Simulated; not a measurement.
# MnSe (Fm-3m): the volume at zero pressure

Where does the pressure of MnSe (Fm-3m) vanish?

The COD entry's cell or inner coordinates are ideal or old and differ from later refinements, so a difference from it is no clean test against experiment.

Method: DFT PBE+U (U_eff = 3.9 eV on Mn 3d), scalar-relativistic, plane waves, PAW.

These runs use a low cutoff (300 eV) and a coarse mesh on purpose, to show what cheap settings give: their numbers aren't properties of the material.

**1. Starting point**

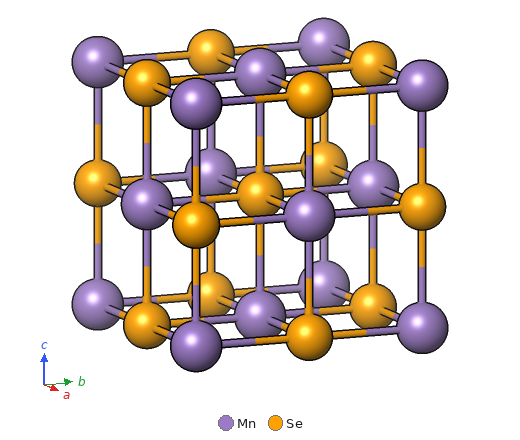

The starting structure, seen slightly off an axis (manganese light purple, selenium orange). Atoms on the faces are drawn again on the opposite ones. The cell drawn here is the conventional one.

Coordinates:

```cif
data_structure
_symmetry_space_group_name_H-M 'Fm-3m'
_symmetry_Int_Tables_number 225
_cell_length_a 5.4400
_cell_length_b 5.4400
_cell_length_c 5.4400
_cell_angle_alpha 90.000
_cell_angle_beta 90.000
_cell_angle_gamma 90.000
_cell_volume 160.99
loop_
_atom_site_label
_atom_site_type_symbol
_atom_site_symmetry_multiplicity
_atom_site_Wyckoff_symbol
_atom_site_fract_x
_atom_site_fract_y
_atom_site_fract_z
_atom_site_occupancy
Mn1 Mn 4 a 0.00000 0.00000 0.00000 1
Se1 Se 4 b 0.50000 0.00000 0.00000 1
```

Starting moments: Mn 5.00 μB.

**2. First run, at the start cell**

input.yaml

```yaml
crystal:
  lattice:
    - [0.0, 2.72, 2.72]
    - [2.72, 0.0, 2.72]
    - [2.72, 2.72, 0.0]
  atoms:
    - { symbol: Mn, position: [0.0, 0.0, 0.0], spin: 5.0 }
    - { symbol: Se, position: [0.5, 0.5, 0.5] }
basis:
  ecutwfc: 300
  ecutrho_ratio: 4
kpoints:
  mp_grid: { grid: [5, 5, 5] }
hamiltonian:
  xc: pbe
  hubbard: { sites: [{ species: Mn, l: d, u_eff: 3.9 }] }
scf:
  occupations: { method: gaussian, width: 0.05 }
output:
  forces: true
  stress: true
  eigenvalues: true
  populations: true
  hubbard: { sites: [{ species: Mn, l: d }] }
magnetization:
  spin_polarized: true
```

Started as:

```bash
> dft run input.yaml --threads 1 --pin off --max-ram 2560MiB --backend cpu --events-out ev --progress --plain --runs-dir out
```

The program printed:

```text
Warning: basis.ecutwfc = 300 eV is below the records' recommended 420 eV, and the density's cutoff is lower with it unless basis.ecutrho_ratio is high enough to keep the records' density cutoff: compare with a run at a higher cutoff
Warning: basis.ecutrho_ratio = 4 (ecutrho = 1200 eV) is below the records' recommended 1680 eV
Warning: RAYON_NUM_THREADS=1 ignored (pool sized by the plan → 1); use --threads N
Mn: projections on atomic orbitals take those of the free atom [Ne] 3s2 3p6 3d5 4s2, of charge +0.00 (hamiltonian.pseudopotentials.projection_atoms); the dataset's partial waves leave at most 9.0e-7 of an orbital's norm unspanned inside its sphere
Se: projections on atomic orbitals take those of the free atom [Ar] 3d10 4s2 4p4, of charge +0.00 (hamiltonian.pseudopotentials.projection_atoms); the dataset's partial waves leave at most 2.3e-6 of an orbital's norm unspanned inside its sphere
Engine: dft, x86_64-unknown-linux-gnu
Pseudopotentials: kind: paw
Pseudopotential: Mn, paw, valence charge 15, recommended cutoff 420 eV (normal), Mn.paw
Pseudopotential: Se, paw, valence charge 16, recommended cutoff 420 eV (normal), Se.paw
Functional definition: PBE
  parameter kappa = 0.804
  parameter beta = 0.06672455060314922
  exchange = pbe_x(kappa = kappa, mu = beta*pi^2/3)
  correlation = pbe_c(beta = beta)
Crystal: 2 atoms, lattice volume = 40.247 Å³
Basis set: ecut = 300 eV, 531 PW (Γ), exchange–correlation on 48×48×48 points (8 copies of the dense FFT grid, shifted against one another)
Bands: 22, of which v1, the nominal top of the filled ones, is band 16 counted from 1 (15 counted from 0)
Symmetry: 48 space group operations
Space group: Fm-3m (ITA 225), of the structure as read, at distance tolerance 3.4e-5 Å
Magnetic group: BNS 225.116 (UNI 1618), of the structure as read, at distance tolerance 3.4e-5 Å
k-points: 10 of 125
Non-local potential: Mn, projectors of the file, l = 0: 3, l = 1: 2, l = 2: 3, l = 3: 1
Non-local potential: Se, projectors of the file, l = 0: 2, l = 1: 2, l = 2: 3, l = 3: 1
PAW form: soft (Blöchl's): semilocal exchange-correlation on the pseudo side does not see the compensation charge
PAW one-centre angular grid: Mn, 590 points (default); XC on 64 Gauss nodes
PAW one-centre angular grid: Se, 590 points (default); XC on 64 Gauss nodes
Initial density: superposition of atomic densities (chi_scale 0.1, normalization cell, long waves kept (reshape's long-wave potential 0.00 eV rms))
Starting moments: Σ|m| = 5 μB on 1 of 2 sites
Initial wavefunctions: pseudopotential atomic-orbital guess
Functional: x = pbe(κ = 0.804, μ = 0.2195149727645171), c = pbe(β = 0.06672455060314922)
SCF iter   1: F=—  HF=-9368.847501 eV  |F-HF|=—  |Δ(HF+E_count)|=         —  Δρ=1.10e-1 (↑5.23e-2 ↓1.10e-1)  dr2=1.09e1  dr2_m=3.80e-1  M=4.362 μB ∫|m|=4.366 μB  β_m=0.30  ethr=3.10e-3  ⟨swp⟩=4.4  Hψ=1676  notcnv=0
preconditioner: auto → Kerker (q_TF=auto, 2.612 Å⁻¹)  [metal: Δε(μ)=0.028 eV  Ē_g=10.590 eV  σ=0.050 eV  W_gap=0.30  n_scr=14 (ndim 8)  ℏωp=21.1 eV  f_vac=0.000  D(μ)=3.86/eV (n_scr^D=58)]
spin=Collinear: Kerker preconditioning applied to the charge; magnetization (m = ρ↑ − ρ↓) channel mixes plain (no charge-response kernel on spin).
SCF iter   2: F=—  HF=-9367.639317 eV  |F-HF|=—  |Δ(HF+E_count)|=    1.21e0  Δρ=2.44e-2 (↑2.41e-2 ↓2.44e-2)  dr2=7.92e-1  dr2_m=4.91e-2  M=4.995 μB ∫|m|=5.001 μB  β_m=1.00  ethr=3.10e-3  ⟨swp⟩=2.6  Hψ=1019  notcnv=0  defer=29
preconditioner: auto → none  [insulator: Δε(μ)=0.124 eV  Ē_g=10.493 eV  σ=0.050 eV  W_gap=0.92  n_scr=14 (ndim 8)  ℏωp=21.1 eV  f_vac=0.000  D(μ)=0.32/eV (n_scr^D=0)  ε∞_Penn≈5.0]
SCF iter   3: F=—  HF=-9367.680081 eV  |F-HF|=—  |Δ(HF+E_count)|=   4.08e-2  Δρ=1.33e-2 (↑1.33e-2 ↓8.85e-3)  dr2=1.79e-1  dr2_m=5.86e-3  M=5.000 μB ∫|m|=5.006 μB  β_m=1.00  ethr=2.55e-3  ⟨swp⟩=2.0  Hψ=675  notcnv=0  defer=33
SCF iter   4: F=—  HF=-9367.638540 eV  |F-HF|=—  |Δ(HF+E_count)|=   4.15e-2  Δρ=5.68e-3 (↑5.68e-3 ↓4.92e-3)  dr2=2.64e-2  dr2_m=1.47e-3  M=5.000 μB ∫|m|=5.004 μB  β_m=0.30  ethr=5.78e-4  ⟨swp⟩=2.6  Hψ=798  notcnv=0  defer=33
Mixer restart at iter 4: flushing history
spin-set hold released at iteration 4 (site moments contracting): the magnetisation degrees of freedom join the quasi-Newton model from the next iteration; the mixer history was flushed
SCF iter   5: F=—  HF=-9367.647094 eV  |F-HF|=—  |Δ(HF+E_count)|=   8.55e-3  Δρ=1.85e-3 (↑1.75e-3 ↓1.85e-3)  dr2=1.15e-3  dr2_m=5.10e-4  M=5.000 μB ∫|m|=5.004 μB  β_m=0.50  ethr=8.51e-5  ⟨swp⟩=2.1  Hψ=728  notcnv=0  defer=33
SCF iter   6: F=—  HF=-9367.662983 eV  |F-HF|=—  |Δ(HF+E_count)|=   1.59e-2  Δρ=2.96e-3 (↑2.96e-3 ↓1.75e-3)  dr2=6.22e-3  dr2_m=3.88e-4  M=5.000 μB ∫|m|=5.004 μB  β_m=0.47  ethr=3.71e-6  ⟨swp⟩=2.0  Hψ=803  notcnv=0  defer=33
SCF iter   7: F=—  HF=-9367.662536 eV  |F-HF|=—  |Δ(HF+E_count)|=   4.47e-4  Δρ=3.06e-4 (↑3.06e-4 ↓1.83e-4)  dr2=1.46e-5  dr2_m=1.98e-5  M=5.000 μB ∫|m|=5.004 μB  β_m=0.66  ethr=3.71e-6  ⟨swp⟩=2.1  Hψ=831  notcnv=0  defer=33
SCF iter   8: F=—  HF=-9367.662552 eV  |F-HF|=—  |Δ(HF+E_count)|=   1.55e-5  Δρ=1.29e-4 (↑1.29e-4 ↓5.40e-5)  dr2=3.51e-6  dr2_m=2.46e-6  M=5.000 μB ∫|m|=5.004 μB  β_m=0.75  ethr=4.70e-8  ⟨swp⟩=2.1  Hψ=582  notcnv=0  defer=33
SCF iter   9: F=—  HF=-9367.662553 eV  |F-HF|=—  |Δ(HF+E_count)|=   1.54e-6  Δρ=1.81e-5 (↑7.12e-6 ↓1.81e-5)  dr2=1.51e-7  dr2_m=4.30e-8  M=5.000 μB ∫|m|=5.004 μB  β_m=0.69  ethr=1.13e-8  ⟨swp⟩=2.3  Hψ=687  notcnv=0  defer=33
SCF iter  10: F=-9367.662553 eV  HF=-9367.662553 eV  |F-HF|=2.12e-8  |Δ(HF+E_count)|=   1.93e-8  Δρ=6.83e-6 (↑6.83e-6 ↓5.97e-6)  dr2=1.30e-9  dr2_m=1.47e-8  M=5.000 μB ∫|m|=5.004 μB  ethr=3.23e-10  ⟨swp⟩=7.2  Hψ=2013  notcnv=0
SCF 1 converged in 10 iterations: F = -9367.662553 eV  dr2 = 1.30e-9
SCF converged after 10 iterations
Magnetization: 5.0000 μB (18.0000 up, 13.0000 down)
Absolute magnetization: 5.0001 μB (∫|ρ↑−ρ↓|, with the PAW one-centre terms)
Spin contamination: 0.0128 ħ² per cell (⟨S²⟩ above its minimum at these occupations)
Per-site moments (μB) at R_I (Å): [(4.5582886700501986, 1.122), (0.09356589409188193, 1.122)]
Free energy (F): -9367.662553 eV
Harris-Foulkes:  -9367.662553 eV  (|F-HF|=2.12e-8)
Internal energy: -9367.662553 eV  (E = F + TS)
E sigma→0 (E₀):  -9367.662553 eV
Fermi energy:    11.392523 eV
--- Per-component energies (eV) ---
  E_band       = -658.856402
  E_kinetic    = 417.789216
  E_local      = -4406.787041  (includes V_loc(G=0)·N_el)
  E_nonlocal   = -338.959854
  E_hartree    = 2008.131961
  E_xc         = -215.465203
  E_vxc        = -240.398204  (∫ρ·V_xc dr)
  E_hubbard    = 0.532290  (on-site DFT+U / exact-exchange correction)
  E_vhub       = -9.190783  (the Hubbard potential's part of the band-sum identity)
  E_paw        = -3221.888935  (= ΣΔE_a)
  E_vpaw       = -97.577211  (= ΣTr[D̂ρ^β])
  E_aug_tail   = 0.001105  (compensation charges beyond the density's cutoff)
  E_ewald      = -3611.016093
  E_smearing   = -0.000000  (= −TS)
  E_closure    = -0.000000  (closes the sum)
  Σ components = -9367.662553   (vs F -9367.662553, Δ=0.00e0)
--- Forces (eV/Å), atoms counted from 1 ---
  atom   1  Mn    -0.00000000     0.00000000    -0.00000000
  atom   2  Se    -0.00000000     0.00000000    -0.00000000
  max |Σ_I F_I| component: 3.91e-30 eV/Å
--- Stress (GPa, compression-positive) ---
        5.239886      -0.000000       0.000000
        0.000000       5.239886      -0.000000
        0.000000      -0.000000       5.239886
  P = ⅓ Tr σ = 5.2399 GPa (52.399 kbar)
--- Band table (eV; the first three rows and the last of 20) ---
  k-point 0 ↑: bands = ["-71.5758", "-40.3019", "-40.3019", "-40.3019", "-36.4017", "-36.4017", "-36.3953", "-36.3953", "-36.3953", "-3.1556", "5.2459", "5.2459", "5.2459", "5.3458", "5.3458", "9.9026", "9.9026", "9.9026", "12.2157", "19.3941", "19.3941", "19.3941"]
  k-point 1 ↑: bands = ["-71.5756", "-40.2992", "-40.2987", "-40.2987", "-36.3997", "-36.3997", "-36.3932", "-36.3932", "-36.3932", "-2.8020", "5.0499", "5.0841", "5.0841", "5.3930", "5.3930", "7.8073", "10.2937", "10.2937", "14.0948", "17.7766", "18.3263", "18.3263"]
  k-point 2 ↑: bands = ["-71.5755", "-40.3015", "-40.2991", "-40.2991", "-36.3990", "-36.3990", "-36.3933", "-36.3923", "-36.3923", "-2.0796", "4.1112", "4.7360", "4.7360", "5.5927", "5.5927", "6.5868", "10.9478", "10.9478", "13.8500", "16.3822", "16.3822", "18.7774"]
  k-point 9 ↓: bands = ["-66.6119", "-36.3813", "-36.3801", "-36.3748", "-36.3740", "-36.3728", "-35.4306", "-35.4299", "-35.4271", "-1.5873", "6.2763", "7.3355", "7.9888", "13.1870", "13.2770", "13.6456", "14.0002", "14.0527", "16.1825", "17.8547", "18.4858", "20.6583"]
Occupation matrices written to <dir>
--- Löwdin populations: 2 sites ---
  site symbol       q [e]    m [muB]
     0     Mn     13.8453     4.7808
     1     Se     17.0198     0.1731
  spilling = 0.004350 (of n_electrons = 31.000000)
--- Occupation matrices: 1 shell (run DFT+U table (all-electron-ortho-atomic); ε = 1.02e-3) ---
  Mn0 d_3D: site group Oh (m-3m)
  Mn0 d_3D up     Tr n = 4.9812  λ = 0.993 0.993 0.998 0.998 0.998  [2× z2 0.50 (Eg 1.00) Eg(1.00) | 3× xz 0.33 (T2g 1.00) T2g(1.00)]
  Mn0 d_3D dn     Tr n = 0.2780  λ = 0.022 0.022 0.022 0.105 0.105  [3× xz 0.33 (T2g 1.00) T2g(1.00) | 2× z2 0.50 (Eg 1.00) Eg(1.00)]
  Tr n, λ and their labels are of the run-group-symmetrised matrices; stabiliser: 48 of 96 elements of G0×{1,Θ} (closed), max defect 2.3e-15 at τ = 2.2e-4
```

It took 1.6 s on 1 thread of Intel Xeon 6975P-C (Granite Rapids), shared host; peak memory 0.38 GiB.

Read off: volume 20.124 Å³/atom, pressure 5.24 GPa, mesh gap 0.69 eV, moments in the atoms' spheres Mn 4.56; Se 0.09 μB.

**3. The same volume, run 2**

Edit input.yaml of step 2 so:

```diff
@@ -12,3 +12,3 @@
 kpoints:
-  mp_grid: { grid: [5, 5, 5] }
+  mp_grid: { grid: [6, 6, 6] }
 hamiltonian:
@@ -18,2 +18,3 @@
   occupations: { method: gaussian, width: 0.05 }
+  lower_state_search: "off"
 output:
@@ -26 +27,7 @@
   spin_polarized: true
+checkpoint:
+  read: start.run
+  write: ck
+  compress: false
+  write_wavefunctions: false
+  write_every: 100000
```

start.run holds the state that an earlier run reached from these same starting moments.

Started as:

```bash
> dft run input.yaml --threads 1 --pin off --max-ram 2560MiB --backend cpu --events-out ev --progress --plain --runs-dir out
```

The program printed:

```text
Warning: basis.ecutwfc = 300 eV is below the records' recommended 420 eV, and the density's cutoff is lower with it unless basis.ecutrho_ratio is high enough to keep the records' density cutoff: compare with a run at a higher cutoff
Warning: basis.ecutrho_ratio = 4 (ecutrho = 1200 eV) is below the records' recommended 1680 eV
Warning: RAYON_NUM_THREADS=1 ignored (pool sized by the plan → 1); use --threads N
Mn: projections on atomic orbitals take those of the free atom [Ne] 3s2 3p6 3d5 4s2, of charge +0.00 (hamiltonian.pseudopotentials.projection_atoms); the dataset's partial waves leave at most 9.0e-7 of an orbital's norm unspanned inside its sphere
Se: projections on atomic orbitals take those of the free atom [Ar] 3d10 4s2 4p4, of charge +0.00 (hamiltonian.pseudopotentials.projection_atoms); the dataset's partial waves leave at most 2.3e-6 of an orbital's norm unspanned inside its sphere
[... 9 set-up lines as earlier in the session ...]
Crystal: 2 atoms, lattice volume = 40.247 Å³
Basis set: ecut = 300 eV, 531 PW (Γ), exchange–correlation on 48×48×48 points (8 copies of the dense FFT grid, shifted against one another)
Bands: 22, of which v1, the nominal top of the filled ones, is band 16 counted from 1 (15 counted from 0)
[... 2 set-up lines as earlier in the session ...]
Magnetic group: BNS 225.116 (UNI 1618), of the structure as read, at distance tolerance 3.4e-5 Å
k-points: 16 of 216
[... 5 set-up lines as earlier in the session ...]
Initial density: read from a saved state, or passed on in memory by an earlier SCF of this step, an earlier step, the calling program or the single point that the run made first
Stability of the state it starts from, as read at its close in the collinear treatment: not read negative (Ritz values of 1 − χ₀K, real part plus size of imaginary part, from 0.81 to 1.0, by its mixing steps under the symmetry group of the SCF that read it); its run was given moments
Starting moments: Σ|m| = 5 μB on 1 of 2 sites; this step starts from the density that it was given
[... 2 set-up lines as earlier in the session ...]
iter 1 solved again at ethr=2.70e-7 eV; its pass at ethr=3.10e-3 eV (dr2=8.37e-5 eV) is discarded
SCF iter   1: F=—  HF=-9367.685803 eV  |F-HF|=—  |Δ(HF+E_count)|=         —  Δρ=2.98e-4 (↑2.98e-4 ↓8.61e-5)  dr2=9.09e-5  dr2_m=4.54e-6  M=5.000 μB ∫|m|=5.004 μB  β_m=0.30  ethr=2.70e-7  ⟨swp⟩=2.6  Hψ=4307  notcnv=0
preconditioner: auto → none  [insulator: Δε(μ)=0.217 eV  Ē_g=10.662 eV  σ=0.050 eV  W_gap=1.00  n_scr=14 (ndim 8)  ℏωp=21.1 eV  f_vac=0.002  D(μ)=0.00/eV (n_scr^D=0)  ε∞_Penn≈4.9]
SCF iter   2: F=—  HF=-9367.685785 eV  |F-HF|=—  |Δ(HF+E_count)|=   1.79e-5  Δρ=2.00e-4 (↑2.00e-4 ↓6.23e-5)  dr2=2.17e-5  dr2_m=3.27e-6  M=5.000 μB ∫|m|=5.004 μB  β_m=0.44  ethr=2.70e-7  ⟨swp⟩=1.9  Hψ=792  notcnv=0
SCF iter   3: F=—  HF=-9367.685786 eV  |F-HF|=—  |Δ(HF+E_count)|=   1.34e-6  Δρ=7.41e-5 (↑7.41e-5 ↓3.33e-5)  dr2=1.68e-6  dr2_m=8.32e-7  M=5.000 μB ∫|m|=5.004 μB  β_m=0.46  ethr=7.00e-8  ⟨swp⟩=2.9  Hψ=1211  notcnv=0
SCF iter   4: F=—  HF=-9367.685787 eV  |F-HF|=—  |Δ(HF+E_count)|=   1.11e-6  Δρ=3.08e-5 (↑2.03e-5 ↓3.08e-5)  dr2=1.82e-7  dr2_m=1.93e-7  M=5.000 μB ∫|m|=5.004 μB  β_m=0.58  ethr=5.41e-9  ⟨swp⟩=2.1  Hψ=1034  notcnv=0
SCF iter   5: F=-9367.685787 eV  HF=-9367.685787 eV  |F-HF|=2.03e-8  |Δ(HF+E_count)|=   3.89e-7  Δρ=8.03e-6 (↑5.34e-6 ↓8.03e-6)  dr2=5.16e-9  dr2_m=1.60e-8  M=5.000 μB ∫|m|=5.004 μB  ethr=3.23e-10  ⟨swp⟩=5.1  Hψ=2800  notcnv=0
SCF 1 converged in 5 iterations: F = -9367.685787 eV  dr2 = 5.16e-9
SCF converged after 5 iterations
Magnetization: 5.0000 μB (18.0000 up, 13.0000 down)
Absolute magnetization: 5.0001 μB (∫|ρ↑−ρ↓|, with the PAW one-centre terms)
Spin contamination: 0.0135 ħ² per cell (⟨S²⟩ above its minimum at these occupations)
Per-site moments (μB) at R_I (Å): [(4.5598060536099725, 1.122), (0.0898890563462313, 1.122)]
Free energy (F): -9367.685787 eV
Harris-Foulkes:  -9367.685787 eV  (|F-HF|=2.03e-8)
Internal energy: -9367.685782 eV  (E = F + TS)
E sigma→0 (E₀):  -9367.685785 eV
Entropy (-TS):   -0.000005 eV (-0.003 meV/atom)
Fermi energy:    11.182524 eV
--- Per-component energies (eV) ---
  E_band       = -659.020097
  E_kinetic    = 417.665827
  E_local      = -4406.398105  (includes V_loc(G=0)·N_el)
  E_nonlocal   = -339.109562
  E_hartree    = 2007.818532
  E_xc         = -215.452823
  E_vxc        = -240.382650  (∫ρ·V_xc dr)
  E_hubbard    = 0.532145  (on-site DFT+U / exact-exchange correction)
  E_vhub       = -9.189191  (the Hubbard potential's part of the band-sum identity)
  E_paw        = -3221.726808  (= ΣΔE_a)
  E_vpaw       = -97.241716  (= ΣTr[D̂ρ^β])
  E_aug_tail   = 0.001105  (compensation charges beyond the density's cutoff)
  E_ewald      = -3611.016093
  E_smearing   = -0.000005  (= −TS)
  E_closure    = -0.000000  (closes the sum)
  Σ components = -9367.685787   (vs F -9367.685787, Δ=0.00e0)
--- Forces (eV/Å), atoms counted from 1 ---
  atom   1  Mn    -0.00000000     0.00000000    -0.00000000
  atom   2  Se    -0.00000000    -0.00000000     0.00000000
  max |Σ_I F_I| component: 2.17e-30 eV/Å
--- Stress (GPa, compression-positive) ---
        5.094804      -0.000000      -0.000000
        0.000000       5.094804       0.000000
       -0.000000      -0.000000       5.094804
  P = ⅓ Tr σ = 5.0948 GPa (50.948 kbar)
--- Band table (eV; the first three rows and the last of 32) ---
  k-point 0 ↑: bands = ["-71.5747", "-40.3009", "-40.3009", "-40.3009", "-36.4123", "-36.4123", "-36.4059", "-36.4059", "-36.4059", "-3.1614", "5.2464", "5.2464", "5.2464", "5.3469", "5.3469", "9.8976", "9.8976", "9.8976", "12.2103", "19.3920", "19.3920", "19.3920"]
  k-point 1 ↑: bands = ["-71.5746", "-40.2984", "-40.2979", "-40.2979", "-36.4106", "-36.4106", "-36.4044", "-36.4044", "-36.4038", "-2.9109", "5.1270", "5.1493", "5.1493", "5.3590", "5.3590", "8.1957", "10.1819", "10.1819", "13.8186", "17.8931", "18.7195", "18.7195"]
  k-point 2 ↑: bands = ["-71.5745", "-40.3017", "-40.2989", "-40.2989", "-36.4105", "-36.4105", "-36.4048", "-36.4040", "-36.4040", "-2.3116", "4.4578", "4.8245", "4.8245", "5.5303", "5.5303", "6.7758", "10.7534", "10.7534", "14.0891", "16.8690", "16.8690", "18.4219"]
  k-point 15 ↓: bands = ["-66.6103", "-36.3922", "-36.3909", "-36.3859", "-36.3849", "-36.3836", "-35.4301", "-35.4282", "-35.4265", "-1.5151", "6.3500", "7.4584", "7.6585", "12.9705", "13.0528", "13.6060", "13.8967", "14.0593", "15.3428", "18.2498", "19.9260", "20.2309"]
Occupation matrices written to <dir>
--- Löwdin populations: 2 sites ---
  site symbol       q [e]    m [muB]
     0     Mn     13.8468     4.7830
     1     Se     17.0160     0.1690
  spilling = 0.004424 (of n_electrons = 31.000000)
--- Occupation matrices: 1 shell (run DFT+U table (all-electron-ortho-atomic); ε = 2.96e-3) ---
  Mn0 d_3D: site group Oh (m-3m)
  Mn0 d_3D up     Tr n = 4.9808  λ = 0.993 0.993 0.998 0.998 0.998  [2× z2 0.50 (Eg 1.00) Eg(1.00) | 3× xz 0.33 (T2g 1.00) T2g(1.00)]
  Mn0 d_3D dn     Tr n = 0.2774  λ = 0.023 0.023 0.023 0.105 0.105  [3× xz 0.33 (T2g 1.00) T2g(1.00) | 2× z2 0.50 (Eg 1.00) Eg(1.00)]
  Tr n, λ and their labels are of the run-group-symmetrised matrices; stabiliser: 48 of 96 elements of G0×{1,Θ} (closed), max defect 2.3e-15 at τ = 6.3e-4
```

It took 1.6 s on 1 thread of Intel Xeon 6975P-C (Granite Rapids), shared host; peak memory 0.37 GiB.

This gives: volume 20.124 Å³/atom, pressure 5.09 GPa, mesh gap 0.22 eV, moments in the atoms' spheres Mn 4.56; Se 0.09 μB.

(Continued in part 2 of 3.)
